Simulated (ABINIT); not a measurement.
# Bands of MgS along high-symmetry lines

MgS, cubic, space group F4̄3m (No. 216), with a = 5.666 Å. The plot shows bands taken from an LDA calculation by ABINIT (a plane-wave cutoff of 1034 eV). Dots are the computed points. Zero is the top of the valence band.

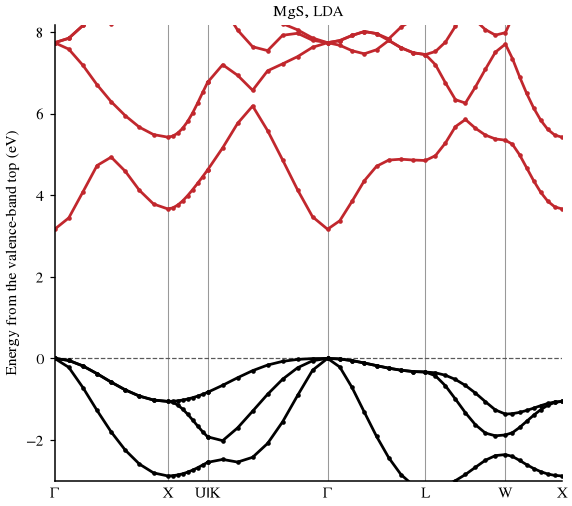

Both band edges lie at Γ on this path. The gap is 3.17 eV and direct on this path, to within 0.01 eV. Gaps from LDA tend to fall short of measured ones, often by a third or more. This is not the usual form of MgS, which has the space group Fm3̄m.

```
point  highest filled (eV)  lowest empty (eV)  difference (eV)
    Γ                 0.00               3.17             3.17
    X                −1.05               3.66             4.72
    U                −0.83               4.62             5.45
    K                −0.83               4.62             5.45
    L                −0.33               4.85             5.18
    W                −1.36               5.35             6.71
```

Measured cost of this study's runs, whether or not they are used above (ABINIT, LDA, MgS, 2 atoms, cutoff 38 Ha), all on 4 MPI ranks of Arm Neoverse V2, shared host:

| run | k-mesh | wall time |
| --- | --- | --- |
| SCF | 6×6×6 | 7.2 s |
| bands | – | 9.8 s |

Each time is that of one step. Some steps read the files of earlier runs, which need not all be listed here.
